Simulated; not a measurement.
# Magnetic order in a calculation of CrO₂

CrO₂ in the orthorhombic space group Pnnm. Collinear spins, PBEsol+U. Red arrows stand for moments up, blue ones for moments down; the arrows' direction in space is only a way to draw them. Other atoms are drawn small. Thin lines mark a cell that repeats in the calculation.

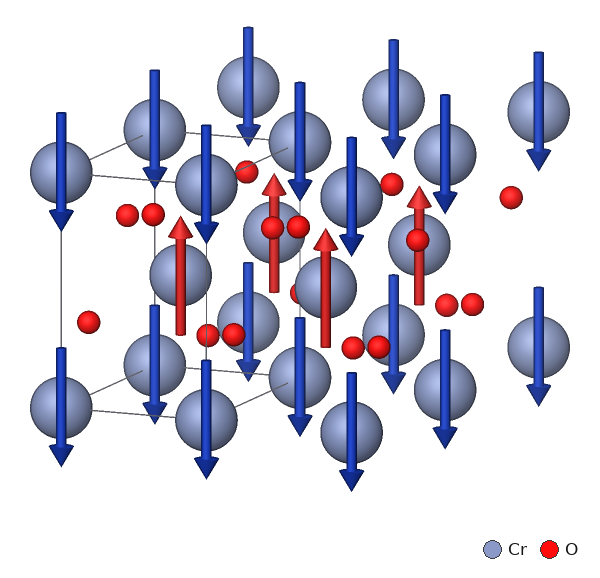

The Cr atoms carry 1.79 μB each, as the program attributes them to the atoms. Counted once each, as many moments point up as down, so the order is antiferromagnetic; the picture shows some atoms more than once. Seen from any one Cr atom, both Cr at 2.99 Å are parallel; all eight Cr at 3.51 Å are antiparallel; both Cr at 4.45 Å are parallel. One run doesn't tell whether another order has a lower energy.

Measured cost: 11 s on 4 threads of Arm Neoverse V1, shared host (SCF, PBEsol+U, spin-polarised, CrO2, 6 atoms, k-mesh 6×6×8, cutoff 420 eV).
